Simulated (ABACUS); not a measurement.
Band-structure run, with input and output: InAs (part 1 of 2)

InAs (4 atoms in the cell), computed with Kohn-Sham DFT of a periodic cell, PBE, PseudoDojo NC SR 0.5 PBE standard, no spin polarisation (ABACUS 3.10.1).

The structure derives from a Materials Project entry. It belongs to a series of runs on one base structure; here: bands on the converged density.

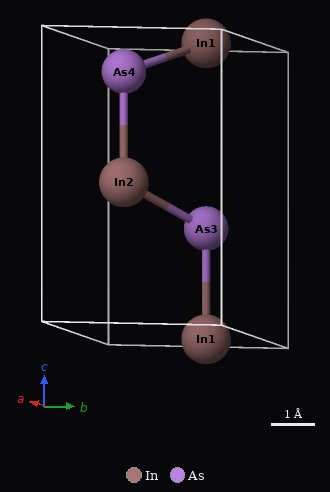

The structure as given in the input (ball-and-stick view of the cell of the calculation, seen at an oblique angle; atoms are numbered from 1 in the order of the input).

## Input file
```
INPUT_PARAMETERS
suffix              InAs
calculation         nscf
basis_type          pw
pseudo_dir          ./
symmetry            -1
dft_functional      pbe
ecutwfc             84.0
pseudo_rcut         10
nspin               1
nbands              40
ks_solver           dav
smearing_method     fd
smearing_sigma      0.00367493
scf_thr             1e-08
scf_nmax            100
mixing_type         broyden
mixing_beta         0.7
init_chg            file
pw_diag_thr         1e-07
out_band            1
kpar                4
```

## File STRU
```
ATOMIC_SPECIES
In 114.8180 In.upf
As 74.9216 As.upf

LATTICE_CONSTANT
1.8897261246

LATTICE_VECTORS
4.3113997000 0.0000000000 0.0000000000
-2.1556998500 3.7337816661 0.0000000000
0.0000000000 0.0000000000 7.0887855800

ATOMIC_POSITIONS
Direct

In
0.0
2
0.3333333333 0.6666666667 0.0005881400 1 1 1
0.6666666667 0.3333333333 0.5005881400 1 1 1

As
0.0
2
0.3333333333 0.6666666667 0.3749118600 1 1 1
0.6666666667 0.3333333333 0.8749118600 1 1 1
```

## File KPT
```
K_POINTS
12
Line
0.00000000 0.00000000 0.00000000 10 // G
0.50000000 0.00000000 0.00000000 10 // M
0.33333333 0.33333333 0.00000000 10 // K
0.00000000 0.00000000 0.00000000 10 // G
0.00000000 0.00000000 0.50000000 10 // A
0.50000000 0.00000000 0.50000000 10 // L
0.33333333 0.33333333 0.50000000 10 // H
0.00000000 0.00000000 0.50000000 1 // A
0.50000000 0.00000000 0.50000000 10 // L
0.50000000 0.00000000 0.00000000 1 // M
0.33333333 0.33333333 0.00000000 10 // K
0.33333333 0.33333333 0.50000000 1 // H
```

Machine: 4 threads of Intel Xeon (Sapphire Rapids), 16 GiB of memory available, shared host.

Launched with:
```bash
OMP_NUM_THREADS=1 mpirun -np 4 abacus > log
```

## Log
```
ABACUS v3.10.1

               Atomic-orbital Based Ab-initio Computation at UStc

 ------------------------------------------------------------------------------------

 READING GENERAL INFORMATION
                           global_out_dir = OUT.InAs/
                           global_in_card = INPUT
                               pseudo_dir = ./
                              orbital_dir =
                                    DSIZE = 4
                                    GSIZE = 1

 READING UNITCELL INFORMATION
                                    ntype = 2
                  lattice constant (Bohr) = 1.88973
              lattice constant (Angstrom) = 1

 READING ATOM TYPE 1
                               atom label = In
                      L=0, number of zeta = 1
                      L=1, number of zeta = 1
                      L=2, number of zeta = 1
             number of atom for this type = 2

 READING ATOM TYPE 2
                               atom label = As
                      L=0, number of zeta = 1
                      L=1, number of zeta = 1
                      L=2, number of zeta = 1
             number of atom for this type = 2

                        TOTAL ATOM NUMBER = 4
DIRECT COORDINATES
    atom                   x                   y                   z     mag                  vx                  vy                  vz
taud_In1            0.3333333333        0.6666666667        0.0005881400  0.0000        0.0000000000        0.0000000000        0.0000000000
taud_In2            0.6666666667        0.3333333333        0.5005881400  0.0000        0.0000000000        0.0000000000        0.0000000000
taud_As1            0.3333333333        0.6666666667        0.3749118600  0.0000        0.0000000000        0.0000000000        0.0000000000
taud_As2            0.6666666667        0.3333333333        0.8749118600  0.0000        0.0000000000        0.0000000000        0.0000000000

                          Volume (Bohr^3) = 770.08
                             Volume (A^3) = 114.114

 Lattice vectors: (Cartesian coordinate: in unit of a_0)
              +4.3114                  +0                  +0
              -2.1557            +3.73378                  +0
                   +0                  +0            +7.08879
 Reciprocal vectors: (Cartesian coordinate: in unit of 2 pi/a_0)
            +0.231943           +0.133912                  -0
                   -0           +0.267825                  -0
                   +0                  -0           +0.141068
 The esolver type has been set to : ksdft_pw

                PAO radial cut off (Bohr) = 10

 Read in pseudopotential file is In.upf
                     pseudopotential type = NC
          exchange-correlation functional = PBE
                 nonlocal core correction = 1
                        valence electrons = 13
                                     lmax = 2
                           number of zeta = 3
                     number of projectors = 6
                           L of projector = 0
                           L of projector = 0
                           L of projector = 1
                           L of projector = 1
                           L of projector = 2
                           L of projector = 2
                PAO radial cut off (Bohr) = 10

 Read in pseudopotential file is As.upf
                     pseudopotential type = NC
          exchange-correlation functional = PBE
                 nonlocal core correction = 1
                        valence electrons = 15
                                     lmax = 2
                           number of zeta = 3
                     number of projectors = 6
                           L of projector = 0
                           L of projector = 0
                           L of projector = 1
                           L of projector = 1
                           L of projector = 2
                           L of projector = 2
     initial pseudo atomic orbital number = 36

 SETUP THE ELECTRONS NUMBER
            electron number of element In = 13
      total electron number of element In = 26
            electron number of element As = 15
      total electron number of element As = 30
            AUTOSET number of electrons:  = 56
                           occupied bands = 28
                                   NBANDS = 40
                                   NLOCAL = 36

%%%%%%%%%%%%%%%%%%%%%%%%%%%%%%%%%%%%%%%%%%%%%%%%%%%%%%%%%%%%%%%%%%%%%%%%%%%%%%%%%%%%%%%%%%%%%%%%%%%%%%%%%%
 Warning: the number of valence electrons in pseudopotential > 3 for In: [Kr] 4d10 5s2 5p1
 Warning: the number of valence electrons in pseudopotential > 5 for As: [Ar] 3d10 4s2 4p3
 Pseudopotentials with additional electrons can yield (more) accurate outcomes, but may be less efficient.
 If you're confident that your chosen pseudopotential is appropriate, you can safely ignore this warning.
%%%%%%%%%%%%%%%%%%%%%%%%%%%%%%%%%%%%%%%%%%%%%%%%%%%%%%%%%%%%%%%%%%%%%%%%%%%%%%%%%%%%%%%%%%%%%%%%%%%%%%%%%%

 SETUP THE PLANE WAVE BASIS
 energy cutoff for charge/potential (unit:Ry) = 336
            fft grid for charge/potential = [ 48, 48, 80 ]
                        fft grid division = [ 1, 1, 1 ]
        big fft grid for charge/potential = [ 48, 48, 80 ]
                                     nbxx = 184320
                                     nrxx = 184320

 SETUP PLANE WAVES FOR CHARGE/POTENTIAL
                    number of plane waves = 80137
                         number of sticks = 1531

 PARALLEL PW FOR CHARGE/POTENTIAL
     PROC   COLUMNS(POT)             PW
        1           1531          80137
 --------------- sum -------------------
        1           1531          80137
                            number of |g| = 3535
                                  max |g| = 30.3928
                                  min |g| = 0

----------- Double Check Mixing Parameters Begin ------------
mixing_type: broyden
mixing_beta: 0.7
mixing_gg0: 1
mixing_gg0_min: 0.1
mixing_ndim: 8
----------- Double Check Mixing Parameters End ------------

 SETUP K-POINTS
                                    nspin = 1
                                   nkstot = 93
K-POINTS DIRECT COORDINATES
 KPOINTS    DIRECT_X    DIRECT_Y    DIRECT_Z  WEIGHT
       1  0.00000000  0.00000000  0.00000000  1.0000
       2  0.05000000  0.00000000  0.00000000  1.0000
       3  0.10000000  0.00000000  0.00000000  1.0000
       4  0.15000000  0.00000000  0.00000000  1.0000
       5  0.20000000  0.00000000  0.00000000  1.0000
       6  0.25000000  0.00000000  0.00000000  1.0000
       7  0.30000000  0.00000000  0.00000000  1.0000
       8  0.35000000  0.00000000  0.00000000  1.0000
       9  0.40000000  0.00000000  0.00000000  1.0000
      10  0.45000000  0.00000000  0.00000000  1.0000
      11  0.50000000  0.00000000  0.00000000  1.0000
      12  0.48333333  0.03333333  0.00000000  1.0000
      13  0.46666667  0.06666667  0.00000000  1.0000
      14  0.45000000  0.10000000  0.00000000  1.0000
      15  0.43333333  0.13333333  0.00000000  1.0000
      16  0.41666666  0.16666666  0.00000000  1.0000
      17  0.40000000  0.20000000  0.00000000  1.0000
      18  0.38333333  0.23333333  0.00000000  1.0000
      19  0.36666666  0.26666666  0.00000000  1.0000
      20  0.35000000  0.30000000  0.00000000  1.0000
      21  0.33333333  0.33333333  0.00000000  1.0000
      22  0.30000000  0.30000000  0.00000000  1.0000
      23  0.26666666  0.26666666  0.00000000  1.0000
      24  0.23333333  0.23333333  0.00000000  1.0000
      25  0.20000000  0.20000000  0.00000000  1.0000
      26  0.16666666  0.16666666  0.00000000  1.0000
      27  0.13333333  0.13333333  0.00000000  1.0000
      28  0.10000000  0.10000000  0.00000000  1.0000
      29  0.06666667  0.06666667  0.00000000  1.0000
      30  0.03333333  0.03333333  0.00000000  1.0000
[... 63 further k points ...]

           k-point number in this process = 24
       minimum distributed K point number = 23

[... K-POINTS CARTESIAN COORDINATES: 24 rows ...]

[... K-POINTS DIRECT COORDINATES: 24 rows ...]

 SETUP PLANE WAVES FOR WAVE FUNCTIONS
     energy cutoff for wavefunc (unit:Ry) = 84
              fft grid for wave functions = [ 48, 48, 80 ]
                    number of plane waves = 11825
                         number of sticks = 433

 PARALLEL PW FOR WAVE FUNCTIONS
     PROC   COLUMNS(POT)             PW
        1            433          11825
 --------------- sum -------------------
        1            433          11825

 SETUP NONLOCAL PSEUDOPOTENTIALS IN PLANE WAVE BASIS
 In non-local projectors:
 projector 1 L=0
 projector 2 L=0
 projector 3 L=1
 projector 4 L=1
 projector 5 L=2
 projector 6 L=2
 As non-local projectors:
 projector 1 L=0
 projector 2 L=0
 projector 3 L=1
 projector 4 L=1
 projector 5 L=2
 projector 6 L=2
      TOTAL NUMBER OF NONLOCAL PROJECTORS = 72

 Init Non-Local PseudoPotential table :
 Init Non-Local-Pseudopotential done.

                                     npwx = 10074

 Make real space PAO into reciprocal space.
       max mesh points in Pseudopotential = 1001
     dq(describe PAO in reciprocal space) = 0.01
                                    max q = 1104

 number of pseudo atomic orbitals for In is 3
WARNING: norm of atomic wavefunction # 2 of atomic type In is 0.999992, renormalized
WARNING: norm of atomic wavefunction # 3 of atomic type In is 0.998067, renormalized

 number of pseudo atomic orbitals for As is 3
WARNING: norm of atomic wavefunction # 3 of atomic type As is 0.99996, renormalized

 -------------------------------------------
 NONSELF-CONSISTENT
 -------------------------------------------
                                 init_chg = file
 try to read charge from file
 Read in the charge density: OUT.InAs//InAs-CHARGE-DENSITY.restart

 PW ALGORITHM --------------- ION=   1  ELEC=   1--------------------------------

 k(1/93) Iter steps (avg)=12 threshold=1e-07

 k(2/93) Iter steps (avg)=12 threshold=1e-07

 k(3/93) Iter steps (avg)=12 threshold=1e-07
 k(4/93) Iter steps (avg)=12 threshold=1e-07

 k(5/93) Iter steps (avg)=12 threshold=1e-07

 k(6/93) Iter steps (avg)=12 threshold=1e-07

 k(7/93) Iter steps (avg)=12 threshold=1e-07
 k(8/93) Iter steps (avg)=12 threshold=1e-07

 k(9/93) Iter steps (avg)=11 threshold=1e-07

 k(10/93) Iter steps (avg)=11 threshold=1e-07
 k(11/93) Iter steps (avg)=18 threshold=1e-07
 k(12/93) Iter steps (avg)=17 threshold=1e-07
 k(13/93) Iter steps (avg)=23 threshold=1e-07
 k(14/93) Iter steps (avg)=16 threshold=1e-07
 k(15/93) Iter steps (avg)=14 threshold=1e-07
 k(16/93) Iter steps (avg)=15 threshold=1e-07
 k(17/93) Iter steps (avg)=13 threshold=1e-07

 k(18/93) Iter steps (avg)=11 threshold=1e-07
 k(19/93) Iter steps (avg)=11 threshold=1e-07

 k(20/93) Iter steps (avg)=11 threshold=1e-07

 k(21/93) Iter steps (avg)=11 threshold=1e-07
 k(22/93) Iter steps (avg)=11 threshold=1e-07
 k(23/93) Iter steps (avg)=12 threshold=1e-07
 k(24/93) Iter steps (avg)=13 threshold=1e-07
[... levels at 24 k points of this process ...]

 Density error is 0.00000000000
                          Error Threshold = 1.00000000000e-07
----------------------------------------------------------
     Energy           Rydberg                 eV
```
